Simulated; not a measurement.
# Neighbours in KTaO₃, shell by shell

KTaO₃, cubic, space group Pm3̄m (No. 221), a = 4.024 Å. Cell and atoms were relaxed with PBE.

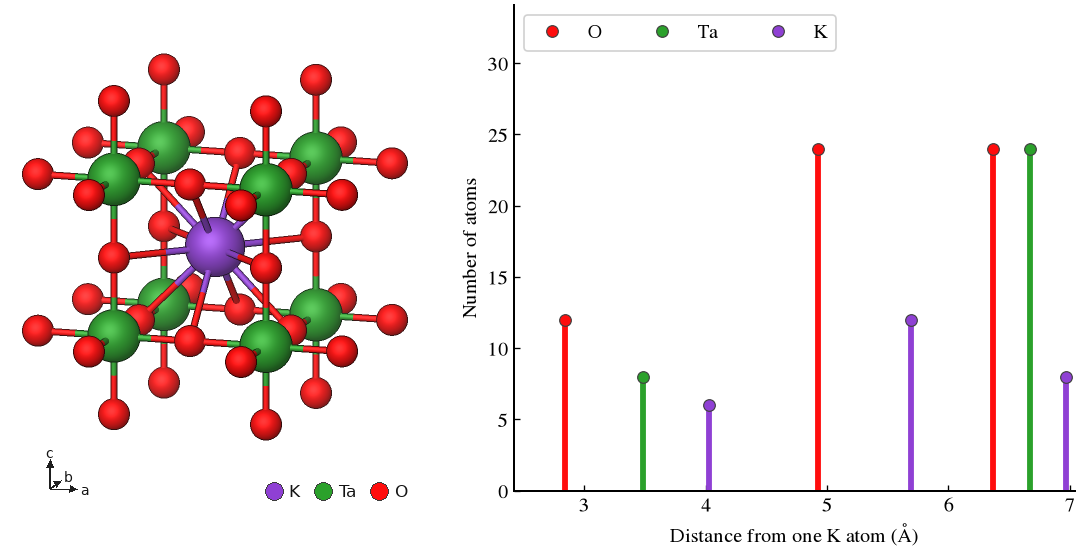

Counting outward from one K, the atoms come in shells: 12 O at 2.85 Å, 8 Ta at 3.49 Å, 6 K at 4.02 Å and 24 O at 4.93 Å. A pair distribution function has its peaks at these distances, each broadened by the atoms' motion. The nearest other K atoms lie 4.02 Å away, 1.41 times as far as the first shell.

| distance (Å) | element | atoms |
| --- | --- | --- |
| 2.846 | O | 12 |
| 3.485 | Ta | 8 |
| 4.024 | K | 6 |
| 4.929 | O | 24 |
| 5.691 | K | 12 |
| 6.363 | O | 24 |
| 6.674 | Ta | 24 |
| 6.970 | K | 8 |

Measured cost: 6.7 s on 8 threads of Intel Xeon Platinum 8259CL at 2.50GHz (Skylake/Cascade Lake), shared host (cell relaxation, PBE, KTaO3, 5 atoms, k-mesh 6×6×6, cutoff 420 eV).
